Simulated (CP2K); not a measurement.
# revPBE-D3(BJ)/TZV2P-MOLOPT-PBE-GTH (core potential) run of CHCl2F (dichlorofluoromethane)

Aim: the energy change on altering one bond length of CHCl2F (dichlorofluoromethane) at revPBE-D3(BJ)/TZV2P-MOLOPT-PBE-GTH (core potential), from 2 runs. 

Program for the calculation: CP2K 2026.2.

1 further run of the same task is left out (set aside as unsound or not needed).

**Measured values to compare with.**

From NIST CCCBDB, for the gas: dipole moment 1.29 D.

The results are compared with them further down.

### Step 1. The molecule

The species is CHCl2F (5 atoms), meant as a singlet with charge 0. SMILES: `FC(Cl)Cl`. The coordinates come from a PBE0-D4/def2-TZVP relaxation.

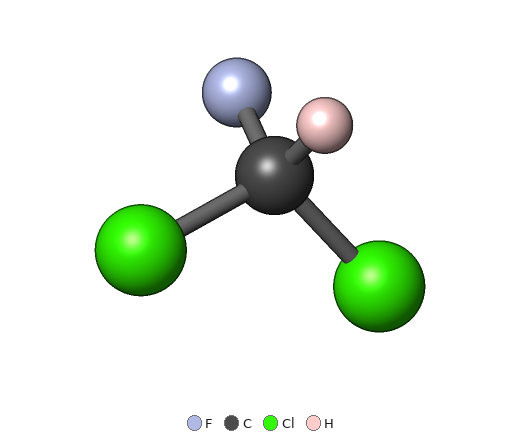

Viewed from a chosen angle; fluorine light blue, carbon dark grey, chlorine green, hydrogen pink.

### Step 2. A single-point energy at revPBE-D3(BJ)/TZV2P-MOLOPT-PBE-GTH (core potential)

molecule.inp reads:

```
&GLOBAL
  PROJECT_NAME molecule
  RUN_TYPE ENERGY
  PRINT_LEVEL MEDIUM
&END GLOBAL
&FORCE_EVAL
  METHOD QS
  &DFT
    BASIS_SET_FILE_NAME BASIS_MOLOPT_UZH
    POTENTIAL_FILE_NAME POTENTIAL_UZH
    CHARGE 0
    MULTIPLICITY 1
    ! Quickstep
    &QS
      METHOD GPW
      EPS_DEFAULT 1.0E-10
    &END QS
    &MGRID
      CUTOFF 400
      REL_CUTOFF 50
      NGRIDS 4
    &END MGRID
    &POISSON
      PERIODIC NONE
      POISSON_SOLVER MULTIPOLE
    &END POISSON
    &SCF
      SCF_GUESS ATOMIC
      EPS_SCF 1.0E-06
      MAX_SCF 40
      &OT ON
        MINIMIZER DIIS
        PRECONDITIONER FULL_ALL
      &END OT
      &OUTER_SCF
        EPS_SCF 1.0E-06
        MAX_SCF 8
      &END OUTER_SCF
    &END SCF
    &XC
      &XC_FUNCTIONAL
        &PBE
          PARAMETRIZATION REVPBE
        &END PBE
      &END XC_FUNCTIONAL
      &VDW_POTENTIAL
        POTENTIAL_TYPE PAIR_POTENTIAL
        &PAIR_POTENTIAL
          TYPE DFTD3(BJ)
          PARAMETER_FILE_NAME dftd3.dat
          REFERENCE_FUNCTIONAL revPBE
          R_CUTOFF 15
        &END PAIR_POTENTIAL
      &END VDW_POTENTIAL
    &END XC
    ! extra output
    &PRINT
      &MOMENTS
        PERIODIC F
        REFERENCE COM
        MAX_MOMENT 1
      &END MOMENTS
      &MO_CUBES
        NLUMO 5
        NHOMO -1
        WRITE_CUBE F
      &END MO_CUBES
      &HIRSHFELD OFF
      &END HIRSHFELD
    &END PRINT
  &END DFT
  &SUBSYS
    ! box in angstrom
    &CELL
      ABC [angstrom] 9.6 9 9.4
      PERIODIC NONE
    &END CELL
    &COORD
      F     -0.590600     0.132500     1.230400
      C      0.006400     0.099400     0.030700
      Cl     1.459900    -0.886800     0.126900
      Cl    -1.120400    -0.525200    -1.167100
      H      0.294600     1.106400    -0.262500
    &END COORD
    &TOPOLOGY
      &CENTER_COORDINATES
      &END CENTER_COORDINATES
    &END TOPOLOGY
    &KIND F
      BASIS_SET TZV2P-MOLOPT-PBE-GTH-q7
      POTENTIAL GTH-PBE-q7
    &END KIND
    &KIND C
      BASIS_SET TZV2P-MOLOPT-PBE-GTH-q4
      POTENTIAL GTH-PBE-q4
    &END KIND
    &KIND Cl
      BASIS_SET TZV2P-MOLOPT-PBE-GTH-q7
      POTENTIAL GTH-PBE-q7
    &END KIND
    &KIND H
      BASIS_SET TZV2P-MOLOPT-PBE-GTH-q1
      POTENTIAL GTH-PBE-q1
    &END KIND
  &END SUBSYS
&END FORCE_EVAL
```

Command:

```console
OMP_NUM_THREADS=1 cp2k.psmp -i molecule.inp -o molecule.out
```

The program printed:

```text
CP2K| version string:                                       CP2K version 2026.2
[...]
 GLOBAL| Method name                                                        CP2K
[...]
 GLOBAL| Run type                                                         ENERGY
[...]
 DFT| Spin restricted Kohn-Sham (RKS) calculation                            RKS
 DFT| Multiplicity                                                             1
[...]
 DFT| Charge                                                                   0
[...]
 FUNCTIONAL| PBE:
[...]
 QS| Method:                                                                 GPW
[...]
 QS| Density cutoff [a.u.]:                                                200.0
[...]
 QS| Relative density cutoff [a.u.]:                                        25.0
[...]
                             - Atoms:                                          5
[...]
                             - Spherical basis functions:                    130
[...]
 Number of electrons:                                                         26
[...]
     1 OT DIIS     0.15E+00    1.0     0.12134604       -58.7027907357 -5.87E+01
[...]
    20 OT DIIS     0.15E+00    1.1     0.00000092       -60.5536442174 -1.52E-10
  *** SCF run converged in    20 steps ***
[...]
  Overlap energy of the core charge distribution:               0.00000035198302
  Self energy of the core charge distribution:               -146.49465189131203
  Core Hamiltonian energy:                                     38.26309975143753
  Hartree energy:                                              60.32352474399001
  Exchange-correlation energy:                                -12.63572893378492
  Dispersion energy:                                           -0.00988823973488
  Total energy:                                               -60.55364421742127
[...]
                     Mulliken Population Analysis
 #  Atom  Element  Kind  Atomic population                           Net charge
       1     F        1          7.193315                             -0.193315
       2     C        2          3.482917                              0.517083
       3     Cl       3          7.219839                             -0.219839
       4     Cl       3          7.219671                             -0.219671
       5     H        4          0.884258                              0.115742
 # Total charge                             26.000000                  0.000000
[...]
  Dipole moment [Debye]
    X=  0.3691590E+00 Y=  0.1070742E+01 Z= -0.4316075E+00  Total=      1.2120449
[...]
 WARNING : did not converge in ot_eigensolver
 number of iterations          299  exceeded maximum
 current gradient / target gradient   2.7145600539508916E-004  /    1.0000000000000001E-005
[...]
 HOMO - LUMO gap [eV] :    6.230777
 ENERGY| Total FORCE_EVAL ( QS ) energy [hartree]            -60.553644217421272
[...]
```

It took 24 s on 1 thread of Arm Neoverse V1, shared host; peak memory 0.74 GiB.

### Step 3. The distorted shape, same level

molecule.xyz reads:

```xyz
5

F     -0.889116     0.149051     1.830283
C      0.006400     0.099400     0.030700
Cl     1.459900    -0.886800     0.126900
Cl    -1.120400    -0.525200    -1.167100
H      0.294600     1.106400    -0.262500
```

qs.inp reads:

```
&FORCE_EVAL
  METHOD QS
  &DFT
    BASIS_SET_FILE_NAME BASIS_MOLOPT_UZH
    POTENTIAL_FILE_NAME POTENTIAL_UZH
    &QS
      METHOD GPW
      EPS_DEFAULT 1.0E-10
    &END QS
    &MGRID
      CUTOFF 400
      REL_CUTOFF 50
      NGRIDS 4
    &END MGRID
    &POISSON
      PERIODIC NONE
      POISSON_SOLVER MULTIPOLE
    &END POISSON
    &SCF
      SCF_GUESS ATOMIC
      EPS_SCF 1.0E-06
      MAX_SCF 30
      &OT
        MINIMIZER DIIS
        PRECONDITIONER FULL_ALL
      &END OT
      &OUTER_SCF
        EPS_SCF 1.0E-06
        MAX_SCF 10
      &END OUTER_SCF
    &END SCF
    &XC
      &XC_FUNCTIONAL
        &PBE
          PARAMETRIZATION REVPBE
        &END PBE
      &END XC_FUNCTIONAL
      &VDW_POTENTIAL
        POTENTIAL_TYPE PAIR_POTENTIAL
        &PAIR_POTENTIAL
          TYPE DFTD3(BJ)
          PARAMETER_FILE_NAME dftd3.dat
          REFERENCE_FUNCTIONAL revPBE
          R_CUTOFF 15
        &END PAIR_POTENTIAL
      &END VDW_POTENTIAL
    &END XC
    &PRINT
      &MOMENTS
        PERIODIC F
        REFERENCE COM
        MAX_MOMENT 1
      &END MOMENTS
      &MO_CUBES
        NLUMO 5
        NHOMO -1
        WRITE_CUBE F
      &END MO_CUBES
      &HIRSHFELD OFF
      &END HIRSHFELD
    &END PRINT
  &END DFT
  &SUBSYS
    &CELL
      ABC 9.6 9 10
      PERIODIC NONE
    &END CELL
    &TOPOLOGY
      COORD_FILE_NAME molecule.xyz
      COORD_FILE_FORMAT XYZ
      &CENTER_COORDINATES
      &END CENTER_COORDINATES
    &END TOPOLOGY
    &KIND F
      BASIS_SET TZV2P-MOLOPT-PBE-GTH-q7
      POTENTIAL GTH-PBE-q7
    &END KIND
    &KIND C
      BASIS_SET TZV2P-MOLOPT-PBE-GTH-q4
      POTENTIAL GTH-PBE-q4
    &END KIND
    &KIND Cl
      BASIS_SET TZV2P-MOLOPT-PBE-GTH-q7
      POTENTIAL GTH-PBE-q7
    &END KIND
    &KIND H
      BASIS_SET TZV2P-MOLOPT-PBE-GTH-q1
      POTENTIAL GTH-PBE-q1
    &END KIND
  &END SUBSYS
&END FORCE_EVAL

&GLOBAL
  PROJECT_NAME qs
  RUN_TYPE ENERGY
  PRINT_LEVEL MEDIUM
&END GLOBAL
```

Command:

```console
OMP_NUM_THREADS=1 cp2k.psmp qs.inp > qs.out
```

The program printed:

```text
CP2K| version string:                                       CP2K version 2026.2
[...]
 GLOBAL| Method name                                                        CP2K
[...]
 GLOBAL| Run type                                                         ENERGY
[...]
 DFT| Spin restricted Kohn-Sham (RKS) calculation                            RKS
 DFT| Multiplicity                                                             1
[...]
 DFT| Charge                                                                   0
[...]
 FUNCTIONAL| PBE:
[...]
 QS| Method:                                                                 GPW
[...]
 QS| Density cutoff [a.u.]:                                                200.0
[...]
 QS| Relative density cutoff [a.u.]:                                        25.0
[...]
                             - Atoms:                                          5
[...]
                             - Spherical basis functions:                    130
[...]
 Number of electrons:                                                         26
[...]
     1 OT DIIS     0.15E+00    1.1     0.11065924       -59.2506332369 -5.93E+01
[...]
    22 OT DIIS     0.15E+00    1.1     0.00000062       -60.4805047738 -7.85E-11
  *** SCF run converged in    22 steps ***
[...]
  Overlap energy of the core charge distribution:               0.00000034904980
  Self energy of the core charge distribution:               -146.49465189131203
  Core Hamiltonian energy:                                     37.67273831015357
  Hartree energy:                                              60.80292700228236
  Exchange-correlation energy:                                -12.45122662047091
  Dispersion energy:                                           -0.01029192347941
  Total energy:                                               -60.48050477377662
[...]
                     Mulliken Population Analysis
 #  Atom  Element  Kind  Atomic population                           Net charge
       1     F        1          7.391018                             -0.391018
       2     C        2          3.551871                              0.448129
       3     Cl       3          7.109592                             -0.109592
       4     Cl       3          7.109599                             -0.109599
       5     H        4          0.837920                              0.162080
 # Total charge                             26.000000                  0.000000
[...]
  Dipole moment [Debye]
    X=  0.1685914E+01 Y=  0.2883343E+00 Z= -0.3269090E+01  Total=      3.6894981
[...]
 WARNING : did not converge in ot_eigensolver
 number of iterations          299  exceeded maximum
 current gradient / target gradient   2.2227402763477349E-004  /    1.0000000000000001E-005
[...]
 HOMO - LUMO gap [eV] :    2.930084
 ENERGY| Total FORCE_EVAL ( QS ) energy [hartree]            -60.480504773776623
[...]
```

Run time: 28 s. Hardware: 1 thread of Arm Neoverse V1, shared host; peak memory 0.76 GiB.

### Step 4. Summary of results

At revPBE-D3(BJ)/TZV2P-MOLOPT-PBE-GTH (core potential):

```
                                                         quantity          value
                                        first shape: total energy   -60.55364 Eh
                                       first shape: dipole moment         1.21 D
                                         first shape: HOMO energy       -7.61 eV
                                         first shape: LUMO energy       -1.38 eV
                                       first shape: HOMO–LUMO gap        6.23 eV
                                   first shape: dispersion energy  -25.96 kJ/mol
                                    distorted shape: total energy   -60.48050 Eh
                                   distorted shape: dipole moment         3.69 D
                                     distorted shape: HOMO energy       -7.55 eV
                                     distorted shape: LUMO energy       -4.62 eV
                                   distorted shape: HOMO–LUMO gap        2.93 eV
                               distorted shape: dispersion energy  -27.02 kJ/mol
energy change with the F1–C2 bond stretched from 1.340 to 2.011 Å       1.990 eV
```

**Reading.** One bond (distorted shape) is far stretched, which a spin-restricted single reference describes badly; a broken-symmetry solution may lie lower. With the F1–C2 bond stretched from 1.340 to 2.011 Å the energy rises by 1.99 eV (192 kJ/mol). The first shape isn't relaxed at this level, so the change isn't measured from a minimum. A restricted reference can't describe the breaking bond well at this length. The measured dipole moment is 1.29 D (NIST CCCBDB); the computed value is 0.08 D (6 %) too low.
